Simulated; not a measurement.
# KPd3: from a guess to a relaxed structure, part 2 of 3

Where does this trial cell of KPd3 go when cell and atoms are let free?

DFT PBE, scalar-relativistic, plane waves, PAW.

## Step 3: A loose first relaxation

Input file input.yaml:

```yaml
crystal:
  lattice:
    - [0.0, 3.77642016, 3.77642016]
    - [3.77642016, 0.0, 3.77642016]
    - [3.77642016, 3.77642016, 0.0]
  atoms:
    - { symbol: K, position: [0.0, 0.0, 0.0] }
    - { symbol: Pd, position: [0.25, 0.25, 0.25] }
    - { symbol: Pd, position: [0.75, 0.75, 0.75] }
    - { symbol: Pd, position: [0.5, 0.5, 0.5] }
basis:
  ecutwfc: 420
kpoints:
  mp_grid: { grid: [4, 4, 4] }
hamiltonian:
  xc: pbe
scf:
  occupations: { method: gaussian, width: 0.1 }
  lower_state_search: "off"
output:
  forces: true
  stress: true
  eigenvalues: true
relax:
  adjacent_minimum: "off"
  f_tol: 0.04
  max_steps: 70
  cell: { stress_tol: 0.4 }
```

Launch:

```bash
$ dft run input.yaml --threads 1 --pin off --max-ram 2048MiB --backend cpu --events-out ev --progress --plain --runs-dir out
```

Standard output:

```text
Warning: RAYON_NUM_THREADS=1 ignored (pool sized by the plan → 1); use --threads N
Engine: dft, aarch64-unknown-linux-gnu
Pseudopotentials: kind: paw
Pseudopotential: K, paw, valence charge 9, recommended cutoff 420 eV (normal), K.paw
Pseudopotential: Pd, paw, valence charge 18, recommended cutoff 420 eV (normal), Pd.paw
Functional definition: PBE
  parameter kappa = 0.804
  parameter beta = 0.06672455060314922
  exchange = pbe_x(kappa = kappa, mu = beta*pi^2/3)
  correlation = pbe_c(beta = beta)
Crystal: 4 atoms, lattice volume = 107.714 Å³
Basis set: ecut = 420 eV, 2085 PW (Γ), exchange–correlation on 72×72×72 points (8 copies of the dense FFT grid, shifted against one another)
Bands: 38, of which v1, the nominal top of the filled ones, is band 32 counted from 1 (31 counted from 0)
Symmetry: 48 space group operations
Space group: Fm-3m (ITA 225), of the structure as read, at distance tolerance 4.8e-5 Å
k-points: 8 of 64
Non-local potential: K, projectors of the file, l = 0: 3, l = 1: 2, l = 2: 2
Non-local potential: Pd, projectors of the file, l = 0: 2, l = 1: 2, l = 2: 2, l = 3: 1
PAW form: soft (Blöchl's): semilocal exchange-correlation on the pseudo side does not see the compensation charge
PAW one-centre angular grid: K, 110 points (default); XC on 64 Gauss nodes
PAW one-centre angular grid: Pd, 590 points (default); XC on 64 Gauss nodes
Initial density: superposition of atomic densities (neutral atoms: chi_scale 0, normalization atom), corrected by the library's trained network
Initial wavefunctions: pseudopotential atomic-orbital guess
Functional: x = pbe(κ = 0.804, μ = 0.2195149727645171), c = pbe(β = 0.06672455060314922)
SCF iter   1: F=—  HF=-22453.493989 eV  |F-HF|=—  |Δ(HF+E_count)|=         —  Δρ=4.85e-3  dr2=3.29e-2  ethr=1.77e-3  ⟨swp⟩=5.9  Hψ=1184  notcnv=0
preconditioner: auto → Kerker (q_TF=auto, 2.495 Å⁻¹)  [metal: Δε(μ)=0.048 eV  Ē_g=6.900 eV  σ=0.100 eV  W_gap=0.26  n_scr=26 (ndim 8)  ℏωp=21.8 eV  f_vac=0.000  D(μ)=6.75/eV (n_scr^D=64)]
SCF iter   2: F=—  HF=-22453.492374 eV  |F-HF|=—  |Δ(HF+E_count)|=   1.61e-3  Δρ=2.37e-3  dr2=8.26e-3  ethr=5.22e-5  ⟨swp⟩=1.0  Hψ=368  notcnv=0
SCF iter   3: F=—  HF=-22453.491665 eV  |F-HF|=—  |Δ(HF+E_count)|=   7.09e-4  Δρ=4.09e-4  dr2=3.52e-4  ethr=1.31e-5  ⟨swp⟩=1.0  Hψ=289  notcnv=0
SCF iter   4: F=—  HF=-22453.491613 eV  |F-HF|=—  |Δ(HF+E_count)|=   5.25e-5  Δρ=1.42e-4  dr2=4.85e-5  ethr=5.59e-7  ⟨swp⟩=2.4  Hψ=385  notcnv=0
SCF iter   5: F=—  HF=-22453.491606 eV  |F-HF|=—  |Δ(HF+E_count)|=   6.47e-6  Δρ=5.74e-5  dr2=9.32e-6  ethr=7.71e-8  ⟨swp⟩=2.0  Hψ=392  notcnv=0
SCF iter   6: F=—  HF=-22453.491604 eV  |F-HF|=—  |Δ(HF+E_count)|=   2.19e-6  Δρ=2.11e-5  dr2=1.05e-6  ethr=1.48e-8  ⟨swp⟩=2.2  Hψ=396  notcnv=0
SCF iter   7: F=—  HF=-22453.491604 eV  |F-HF|=—  |Δ(HF+E_count)|=   2.37e-7  Δρ=7.43e-6  dr2=1.24e-7  ethr=1.67e-9  ⟨swp⟩=2.0  Hψ=417  notcnv=0
SCF iter   8: F=-22453.491604 eV  HF=-22453.491604 eV  |F-HF|=3.54e-9  |Δ(HF+E_count)|=  8.66e-10  Δρ=2.61e-6  dr2=8.39e-9  ethr=1.59e-10  ⟨swp⟩=8.0  Hψ=1124  notcnv=0
SCF 1 converged in 8 iterations: F = -22453.491604 eV  dr2 = 8.39e-9
relax step   1: F+E_penalty+E_count = -22453.49160373 eV  Δ(F+E_penalty+E_count) = +0.000e0 eV  max|allowed force component| = 2.544e-17 eV/Å  Δτ_max = 0.0000 Å  P = -9.201 GPa  Ω = 107.714 Å³  (8 SCF iters, dr2 threshold 1.00e-7 eV, accepted)
Crystal: 4 atoms, lattice volume = 92.716 Å³
Basis set: ecut = 420 eV, 1837 PW (Γ), exchange–correlation on 72×72×72 points (8 copies of the dense FFT grid, shifted against one another)
Initial density: handed on by an earlier stage of this run
Initial wavefunctions: those handed on with the density
iter 1 solved again at ethr=1.20e-3 eV; its pass at ethr=3.10e-3 eV (dr2=7.57e-1 eV) is discarded
SCF iter   1: F=—  HF=-22454.467835 eV  |F-HF|=—  |Δ(HF+E_count)|=         —  Δρ=2.27e-2  dr2=7.75e-1  ethr=1.20e-3  ⟨swp⟩=1.0  Hψ=1362  notcnv=0
preconditioner: auto → Kerker (q_TF=auto, 2.558 Å⁻¹)  [metal: Δε(μ)=0.084 eV  Ē_g=7.228 eV  σ=0.100 eV  W_gap=0.40  n_scr=26 (ndim 8)  ℏωp=23.5 eV  f_vac=0.000  D(μ)=9.03/eV (n_scr^D=112)]
SCF iter   2: F=—  HF=-22454.366925 eV  |F-HF|=—  |Δ(HF+E_count)|=   1.01e-1  Δρ=1.07e-2  dr2=2.11e-1  ethr=1.20e-3  ⟨swp⟩=2.0  Hψ=351  notcnv=0
preconditioner: auto → Resta (q_TF=auto, 2.558 Å⁻¹)  ε∞=11.4  [insulator: Δε(μ)=0.122 eV  Ē_g=7.288 eV  σ=0.100 eV  W_gap=0.55  n_scr=26 (ndim 8)  ℏωp=23.5 eV  f_vac=0.000  D(μ)=7.78/eV (n_scr^D=88)  ε∞_Penn≈11.4]
SCF iter   3: F=—  HF=-22454.329983 eV  |F-HF|=—  |Δ(HF+E_count)|=   3.69e-2  Δρ=2.61e-3  dr2=1.59e-2  ethr=3.35e-4  ⟨swp⟩=2.0  Hψ=418  notcnv=0  defer=2
SCF iter   4: F=—  HF=-22454.326222 eV  |F-HF|=—  |Δ(HF+E_count)|=   3.76e-3  Δρ=7.19e-4  dr2=1.01e-3  ethr=2.52e-5  ⟨swp⟩=2.0  Hψ=386  notcnv=0  defer=2
SCF iter   5: F=—  HF=-22454.325986 eV  |F-HF|=—  |Δ(HF+E_count)|=   2.36e-4  Δρ=2.17e-4  dr2=5.41e-5  ethr=1.60e-6  ⟨swp⟩=2.0  Hψ=422  notcnv=0  defer=2
SCF iter   6: F=—  HF=-22454.325991 eV  |F-HF|=—  |Δ(HF+E_count)|=   5.30e-6  Δρ=3.40e-5  dr2=7.31e-7  ethr=8.58e-8  ⟨swp⟩=2.1  Hψ=439  notcnv=0  defer=2
SCF iter   7: F=-22454.325992 eV  HF=-22454.325992 eV  |F-HF|=8.87e-9  |Δ(HF+E_count)|=   9.81e-7  Δρ=8.57e-6  dr2=5.70e-8  ethr=6.35e-10  ⟨swp⟩=7.8  Hψ=1228  notcnv=0
SCF 2 converged in 7 iterations: F = -22454.325992 eV  dr2 = 5.70e-8
relax step   2: F+E_penalty+E_count = -22454.32599237 eV  Δ(F+E_penalty+E_count) = -8.344e-1 eV  max|allowed force component| = 6.245e-17 eV/Å  Δτ_max = 0.0000 Å  P = -8.136 GPa  Ω = 92.716 Å³  energy of the carried Pulay correction = +2.525e-3 eV  (7 SCF iters, dr2 threshold 4.00e-7 eV, accepted)
Crystal: 4 atoms, lattice volume = 79.179 Å³
Basis set: ecut = 420 eV, 1471 PW (Γ), exchange–correlation on 72×72×72 points (8 copies of the dense FFT grid, shifted against one another)
iter 1 solved again at ethr=9.79e-4 eV; its pass at ethr=3.10e-3 eV (dr2=6.17e-1 eV) is discarded
SCF iter   1: F=—  HF=-22454.970969 eV  |F-HF|=—  |Δ(HF+E_count)|=         —  Δρ=2.26e-2  dr2=6.31e-1  ethr=9.79e-4  ⟨swp⟩=1.0  Hψ=1368  notcnv=0
preconditioner: auto → Kerker (q_TF=auto, 2.626 Å⁻¹)  [metal: Δε(μ)=0.081 eV  Ē_g=7.828 eV  σ=0.100 eV  W_gap=0.40  n_scr=26 (ndim 8)  ℏωp=25.4 eV  f_vac=0.000  D(μ)=7.64/eV (n_scr^D=112)]
SCF iter   2: F=—  HF=-22454.883278 eV  |F-HF|=—  |Δ(HF+E_count)|=   8.77e-2  Δρ=1.11e-2  dr2=1.76e-1  ethr=9.79e-4  ⟨swp⟩=2.0  Hψ=354  notcnv=0
preconditioner: auto → Resta (q_TF=auto, 2.626 Å⁻¹)  ε∞=11.4  [insulator: Δε(μ)=0.118 eV  Ē_g=7.884 eV  σ=0.100 eV  W_gap=0.54  n_scr=26 (ndim 8)  ℏωp=25.4 eV  f_vac=0.000  D(μ)=6.49/eV (n_scr^D=64)  ε∞_Penn≈11.4]
SCF iter   3: F=—  HF=-22454.850308 eV  |F-HF|=—  |Δ(HF+E_count)|=   3.30e-2  Δρ=2.57e-3  dr2=1.16e-2  ethr=2.79e-4  ⟨swp⟩=2.2  Hψ=437  notcnv=0
SCF iter   4: F=—  HF=-22454.847618 eV  |F-HF|=—  |Δ(HF+E_count)|=   2.69e-3  Δρ=6.86e-4  dr2=6.42e-4  ethr=1.83e-5  ⟨swp⟩=1.9  Hψ=389  notcnv=0
SCF iter   5: F=—  HF=-22454.847474 eV  |F-HF|=—  |Δ(HF+E_count)|=   1.44e-4  Δρ=1.77e-4  dr2=2.69e-5  ethr=1.02e-6  ⟨swp⟩=2.0  Hψ=416  notcnv=0
SCF iter   6: F=—  HF=-22454.847492 eV  |F-HF|=—  |Δ(HF+E_count)|=   1.81e-5  Δρ=2.72e-5  dr2=3.87e-7  ethr=6.35e-10  ⟨swp⟩=5.8  Hψ=1540  notcnv=0
SCF iter   7: F=-22454.847492 eV  HF=-22454.847492 eV  |F-HF|=2.90e-9  |Δ(HF+E_count)|=   4.11e-7  Δρ=6.18e-6  dr2=2.30e-8  ethr=6.14e-10  ⟨swp⟩=2.1  Hψ=991  notcnv=0
SCF 3 converged in 7 iterations: F = -22454.847492 eV  dr2 = 2.30e-8
relax step   3: F+E_penalty+E_count = -22454.84749232 eV  Δ(F+E_penalty+E_count) = -5.215e-1 eV  max|allowed force component| = 2.128e-16 eV/Å  Δτ_max = 0.0000 Å  P = -3.110 GPa  Ω = 79.179 Å³  energy of the carried Pulay correction = +5.154e-3 eV  (7 SCF iters, dr2 threshold 4.00e-7 eV, accepted)
Crystal: 4 atoms, lattice volume = 72.638 Å³
Basis set: ecut = 420 eV, 1411 PW (Γ), exchange–correlation on 72×72×72 points (8 copies of the dense FFT grid, shifted against one another)
iter 1 solved again at ethr=2.24e-4 eV; its pass at ethr=3.10e-3 eV (dr2=1.41e-1 eV) is discarded
SCF iter   1: F=—  HF=-22454.900727 eV  |F-HF|=—  |Δ(HF+E_count)|=         —  Δρ=1.14e-2  dr2=1.45e-1  ethr=2.24e-4  ⟨swp⟩=1.0  Hψ=1333  notcnv=0
preconditioner: auto → none  [insulator: Δε(μ)=0.114 eV  Ē_g=8.249 eV  σ=0.100 eV  W_gap=0.54  n_scr=14 (ndim 8)  ℏωp=26.5 eV  f_vac=0.000  D(μ)=5.82/eV (n_scr^D=64)  ε∞_Penn≈11.3]
SCF iter   2: F=—  HF=-22454.874020 eV  |F-HF|=—  |Δ(HF+E_count)|=   2.67e-2  Δρ=3.64e-3  dr2=1.44e-2  ethr=2.24e-4  ⟨swp⟩=2.4  Hψ=457  notcnv=0
SCF iter   3: F=—  HF=-22454.871093 eV  |F-HF|=—  |Δ(HF+E_count)|=   2.93e-3  Δρ=9.32e-4  dr2=8.64e-4  ethr=2.28e-5  ⟨swp⟩=1.9  Hψ=335  notcnv=0
SCF iter   4: F=—  HF=-22454.871010 eV  |F-HF|=—  |Δ(HF+E_count)|=   8.25e-5  Δρ=1.63e-4  dr2=7.53e-6  ethr=1.37e-6  ⟨swp⟩=2.0  Hψ=407  notcnv=0
SCF iter   5: F=—  HF=-22454.871013 eV  |F-HF|=—  |Δ(HF+E_count)|=   2.37e-6  Δρ=4.77e-5  dr2=6.52e-7  ethr=1.19e-8  ⟨swp⟩=2.0  Hψ=443  notcnv=0
SCF iter   6: F=-22454.871013 eV  HF=-22454.871013 eV  |F-HF|=1.00e-8  |Δ(HF+E_count)|=   3.82e-7  Δρ=5.24e-6  dr2=1.46e-8  ethr=6.35e-10  ⟨swp⟩=5.5  Hψ=1133  notcnv=0
SCF 4 converged in 6 iterations: F = -22454.871013 eV  dr2 = 1.46e-8
relax step   4: F+E_penalty+E_count = -22454.87101320 eV  Δ(F+E_penalty+E_count) = -2.352e-2 eV  max|allowed force component| = 1.943e-16 eV/Å  Δτ_max = 0.0000 Å  P = +2.550 GPa  Ω = 72.638 Å³  energy of the carried Pulay correction = +6.566e-3 eV  (6 SCF iters, dr2 threshold 4.00e-7 eV, accepted)
Crystal: 4 atoms, lattice volume = 75.110 Å³
Basis set: ecut = 420 eV, 1459 PW (Γ), exchange–correlation on 72×72×72 points (8 copies of the dense FFT grid, shifted against one another)
iter 1 solved again at ethr=3.10e-5 eV; its pass at ethr=3.10e-3 eV (dr2=1.95e-2 eV) is discarded
SCF iter   1: F=—  HF=-22454.894270 eV  |F-HF|=—  |Δ(HF+E_count)|=         —  Δρ=4.36e-3  dr2=2.22e-2  ethr=3.10e-5  ⟨swp⟩=1.5  Hψ=1374  notcnv=0
preconditioner: auto → none  [insulator: Δε(μ)=0.173 eV  Ē_g=8.190 eV  σ=0.100 eV  W_gap=0.70  n_scr=14 (ndim 8)  ℏωp=26.1 eV  f_vac=0.000  D(μ)=4.87/eV (n_scr^D=58)  ε∞_Penn≈11.1]
SCF iter   2: F=—  HF=-22454.890235 eV  |F-HF|=—  |Δ(HF+E_count)|=   4.04e-3  Δρ=1.43e-3  dr2=2.34e-3  ethr=3.10e-5  ⟨swp⟩=2.0  Hψ=359  notcnv=0
SCF iter   3: F=—  HF=-22454.889744 eV  |F-HF|=—  |Δ(HF+E_count)|=   4.91e-4  Δρ=3.72e-4  dr2=1.46e-4  ethr=3.72e-6  ⟨swp⟩=2.0  Hψ=349  notcnv=0
SCF iter   4: F=—  HF=-22454.889727 eV  |F-HF|=—  |Δ(HF+E_count)|=   1.68e-5  Δρ=6.60e-5  dr2=1.27e-6  ethr=2.32e-7  ⟨swp⟩=2.0  Hψ=397  notcnv=0
iter 5 did not close the SCF: its close was put off for the readings that it lacked (scf_convergence_deferred on its scf_iter line)
SCF iter   5: F=-22454.889728 eV  HF=-22454.889728 eV  |F-HF|=1.74e-8  |Δ(HF+E_count)|=   6.69e-7  Δρ=1.83e-5  dr2=1.14e-7  ethr=2.02e-9  ⟨swp⟩=2.0  Hψ=446  notcnv=0
SCF iter   6: F=-22454.889728 eV  HF=-22454.889728 eV  |F-HF|=6.15e-10  |Δ(HF+E_count)|=   4.47e-8  Δρ=2.01e-6  dr2=1.60e-9  ethr=1.81e-10  ⟨swp⟩=2.2  Hψ=1021  notcnv=0
the search or the solves at the SCF's close seem to have found levels that the self-consistency loop had missed (the run counts 1). By its estimate they hold under 1e-12 electrons; where the run keeps them, the occupations were computed again with them
SCF 5 converged in 6 iterations: F = -22454.889728 eV  dr2 = 1.60e-9
relax step   5: F+E_penalty+E_count = -22454.88972799 eV  Δ(F+E_penalty+E_count) = -1.871e-2 eV  max|allowed force component| = 1.203e-16 eV/Å  Δτ_max = 0.0000 Å  P = +0.035 GPa  Ω = 75.110 Å³  energy of the carried Pulay correction = +6.021e-3 eV  (6 SCF iters, dr2 threshold 4.00e-7 eV, accepted)
Basis set: ecut = 420 eV, 1459 PW (Γ), exchange–correlation on 64×64×64 points (8 copies of the dense FFT grid, shifted against one another)
Initial wavefunctions: pseudopotential atomic-orbital guess (no wavefunctions were taken with the density)
iter 1 solved again at ethr=3.60e-7 eV; its pass at ethr=3.10e-3 eV (dr2=2.27e-4 eV) is discarded
SCF iter   1: F=—  HF=-22454.882235 eV  |F-HF|=—  |Δ(HF+E_count)|=         —  Δρ=7.35e-4  dr2=6.00e-5  ethr=3.60e-7  ⟨swp⟩=2.6  Hψ=1803  notcnv=0
preconditioner: auto → none  [insulator: Δε(μ)=0.156 eV  Ē_g=8.167 eV  σ=0.100 eV  W_gap=0.66  n_scr=14 (ndim 8)  ℏωp=26.1 eV  f_vac=0.000  D(μ)=5.15/eV (n_scr^D=58)  ε∞_Penn≈11.2]
SCF iter   2: F=—  HF=-22454.882261 eV  |F-HF|=—  |Δ(HF+E_count)|=   2.65e-5  Δρ=3.46e-4  dr2=1.43e-5  ethr=9.52e-8  ⟨swp⟩=2.0  Hψ=532  notcnv=0
SCF iter   3: F=—  HF=-22454.882288 eV  |F-HF|=—  |Δ(HF+E_count)|=   2.62e-5  Δρ=6.05e-5  dr2=1.23e-6  ethr=2.27e-8  ⟨swp⟩=2.1  Hψ=431  notcnv=0
SCF iter   4: F=—  HF=-22454.882291 eV  |F-HF|=—  |Δ(HF+E_count)|=   3.12e-6  Δρ=1.21e-5  dr2=4.01e-8  ethr=1.95e-9  ⟨swp⟩=2.0  Hψ=512  notcnv=0
iter 5 did not close the SCF: its close was put off for the readings that it lacked (scf_convergence_deferred on its scf_iter line)
SCF iter   5: F=-22454.882291 eV  HF=-22454.882291 eV  |F-HF|=1.61e-9  |Δ(HF+E_count)|=   4.79e-8  Δρ=1.98e-6  dr2=2.29e-9  ethr=6.36e-11  ⟨swp⟩=2.1  Hψ=450  notcnv=0
SCF iter   6: F=-22454.882291 eV  HF=-22454.882291 eV  |F-HF|=0.00e0  |Δ(HF+E_count)|=  6.69e-10  Δρ=2.43e-7  dr2=1.96e-11  ethr=3.63e-12  ⟨swp⟩=2.0  Hψ=959  notcnv=0
SCF 6 converged in 6 iterations: F = -22454.882291 eV  dr2 = 1.96e-11
relax step   6: F+E_penalty+E_count = -22454.88229074 eV  Δ(F+E_penalty+E_count) = +7.437e-3 eV  max|allowed force component| = 1.203e-16 eV/Å  Δτ_max = 0.0000 Å  P = +0.005 GPa  Ω = 75.110 Å³  stress off target by 4.91e-3 GPa  SCF on the basis re-selected at this cell (its energy is not comparable with the rows above)  (6 SCF iters)
basis re-selected at this cell: Δ(F+E_penalty+E_count) = +7.437e-3 eV, ΔP = -0.030 GPa vs the last step (what re-selecting the basis moved, of the pressure what is left beyond the Pulay correction that the steps carried, after the strain that the cell walked since its last selection, with what the two solves' SCF thresholds leave and, on support functions, any second-order correction that the steps lacked; it is no measure of the basis error at this ecutwfc). The dense FFT grid was sized anew with the basis: this SCF ran on 32×32×32 points, the steps before it on 36×36×36, so part of this shift can come from that change (see relax.cell in the input reference). This SCF's stress stands 4.91e-3 GPa from its target on what of the cell is left free (relax.cell.stress_tol is 4.00e-1 GPa) and its largest allowed force component is 1.20e-16 eV/Å (relax.f_tol is 4.00e-2 eV/Å): within both
SCF converged after 6 iterations
Free energy (F): -22454.882291 eV
Harris-Foulkes:  -22454.882291 eV  (|F-HF|=0.00e0)
Internal energy: -22454.856535 eV  (E = F + TS)
E sigma→0 (E₀):  -22454.869413 eV
Entropy (-TS):   -0.025756 eV (-6.439 meV/atom)
Fermi energy:    13.107038 eV
--- Per-component energies (eV) ---
  E_band       = -734.414434
  E_kinetic    = 1802.293691
  E_local      = -7107.117252  (includes V_loc(G=0)·N_el)
  E_nonlocal   = 669.886777
  E_hartree    = 2861.143698
  E_xc         = -639.398673
  E_vxc        = -797.116823  (∫ρ·V_xc dr)
  E_paw        = -12037.274484  (= ΣΔE_a)
  E_vpaw       = -1024.648625  (= ΣTr[D̂ρ^β])
  E_aug_tail   = 0.000638  (compensation charges beyond the density's cutoff)
  E_ewald      = -8004.390929
  E_smearing   = -0.025756  (= −TS)
  E_closure    = 0.000000  (closes the sum)
  Σ components = -22454.882291   (vs F -22454.882291, Δ=0.00e0)
--- Forces (eV/Å), atoms counted from 1 ---
  atom   1  K     -0.00000000     0.00000000     0.00000000
  atom   2  Pd     0.00000000     0.00000000     0.00000000
  atom   3  Pd    -0.00000000     0.00000000     0.00000000
  atom   4  Pd     0.00000000    -0.00000000    -0.00000000
  max |Σ_I F_I| component: 1.11e-16 eV/Å
--- Stress (GPa, compression-positive) ---
        0.004914      -0.000000      -0.000000
       -0.000000       0.004914      -0.000000
       -0.000000      -0.000000       0.004914
  P = ⅓ Tr σ = 0.0049 GPa (0.049 kbar)
--- Band table (eV; the first three rows and the last of 8) ---
  k-point 0: bands = ["-70.1264", "-69.9076", "-69.9053", "-35.8747", "-35.8747", "-35.8747", "-35.6866", "-35.6866", "-35.6866", "-35.6569", "-35.6569", "-35.6569", "-15.8464", "0.4616", "0.4616", "0.4616", "8.6403", "10.0367", "10.0367", "10.9753", "10.9753", "10.9753", "11.2724", "11.2724", "11.2724", "12.5122", "12.5122", "12.5122", "12.6080", "12.6080", "12.7993", "12.7993", "18.2897", "18.2897", "18.2897", "20.1689", "21.2331", "21.2331"]
  k-point 1: bands = ["-70.1261", "-69.9074", "-69.9057", "-35.8769", "-35.8769", "-35.8739", "-35.6824", "-35.6824", "-35.6779", "-35.6669", "-35.6590", "-35.6590", "-15.8422", "0.4054", "0.4577", "0.4577", "9.4216", "10.3758", "10.3758", "10.6264", "10.8127", "10.8127", "11.3727", "11.3727", "11.5810", "12.1616", "12.1616", "12.3062", "12.5786", "12.5786", "12.9213", "12.9213", "15.6319", "18.0100", "18.0100", "20.3887", "20.5242", "20.5242"]
  k-point 2: bands = ["-70.1259", "-69.9068", "-69.9066", "-35.8790", "-35.8790", "-35.8722", "-35.6774", "-35.6773", "-35.6773", "-35.6696", "-35.6620", "-35.6620", "-15.8381", "0.3545", "0.4539", "0.4539", "10.4895", "10.6531", "10.6531", "10.7543", "11.0781", "11.0781", "11.3208", "11.3208", "11.4876", "11.6498", "11.6498", "11.9666", "12.5440", "12.5440", "12.9902", "12.9902", "13.9432", "17.5983", "17.5983", "20.4161", "20.5220", "21.4155"]
  k-point 7: bands = ["-70.1257", "-69.9068", "-69.9068", "-35.8843", "-35.8742", "-35.8742", "-35.6896", "-35.6693", "-35.6672", "-35.6672", "-35.6651", "-35.6651", "-15.8359", "0.4044", "0.4044", "0.4475", "10.3066", "10.3066", "10.3225", "10.7110", "10.7824", "11.3157", "11.3157", "11.7198", "11.7755", "11.7755", "11.9256", "12.2405", "12.7268", "12.7268", "13.1810", "14.2928", "14.8718", "14.8718", "15.1174", "19.9660", "19.9660", "21.5068"]
--- Relaxed structure (5 steps of the walk, 5 accepted, 1 SCFs on fresh bases) ---
  F+E_penalty+E_count = -22454.88229074 eV   max|allowed force component| = 1.203e-16 eV/Å   (the final SCF, on the basis selected at the relaxed cell)
  cell:  # Å, volume = 75.1099 Å³
    - [-2.096268260876456e-33, 3.348799108556494, 3.348799108556494]
    - [3.348799108556494, -1.8940449623849032e-33, 3.348799108556494]
    - [3.348799108556494, 3.348799108556494, -3.550837385424115e-34]
  atoms:
    - { symbol: K, position: [6.320899407204181e-36, -3.666080153227623e-34, -4.669496994777036e-35] }
    - { symbol: Pd, position: [0.25, 0.25, 0.25] }
    - { symbol: Pd, position: [0.75, 0.75, 0.75] }
    - { symbol: Pd, position: [0.5, 0.5, 0.5] }
```

Run time: 12 s. Hardware: 1 thread of Arm Neoverse V1, shared host; peak memory 0.34 GiB.

Relaxation path:

```
step  E - E(step 1) (eV/cell)  largest force component (eV/Å)  pressure (GPa)  volume (Å³)
   1                   0.0000                          0.0000           -9.20       107.71
   2                  -0.8344                          0.0000           -8.14        92.72
   3                  -1.3559                          0.0000           -3.11        79.18
   4                  -1.3794                          0.0000            2.55        72.64
   5                  -1.3981                          0.0000            0.03        75.11
   6                  -1.3907                          0.0000            0.00        75.11
```

Step 1 is the start. Step 6 repeats the geometry before it on a plane-wave basis chosen anew for that cell, so its energy need not be comparable with the rows above.

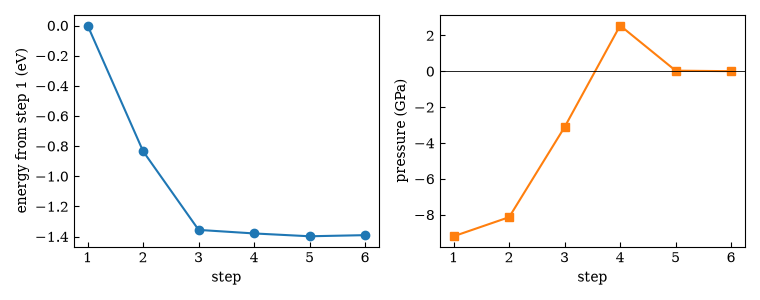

Energy and pressure along the relaxation.

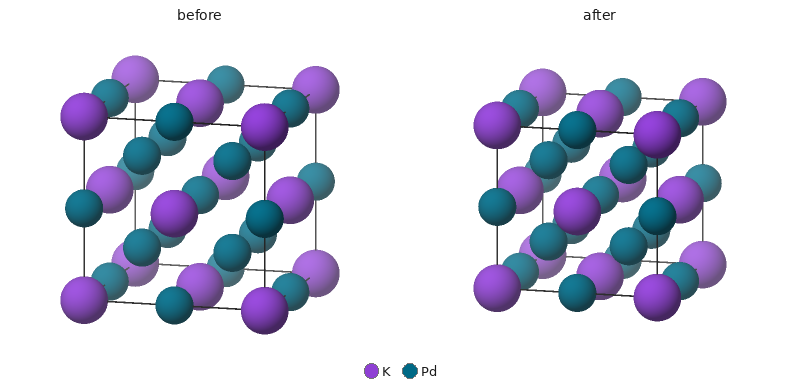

The structure before (left) and after (right) the relaxation, drawn at the same scale.

Lengths and angles in the start's conventional setting:

|  | before | after | change |
| --- | --- | --- | --- |
| a (Å) | 7.553 | 6.698 | -11.3 % |
| b (Å) | 7.553 | 6.698 | -11.3 % |
| c (Å) | 7.553 | 6.698 | -11.3 % |
| volume (Å³/atom) | 26.93 | 18.78 | -30.3 % |
| shortest distance (Å) | 3.270 | 2.900 | -11.3 % |
| space group (0.01 Å) | Fm-3m | Fm-3m | same |

Forces and stress were held to the start's 48 operations: a distortion of lower symmetry was not tested.

[end of part 2 of 3]
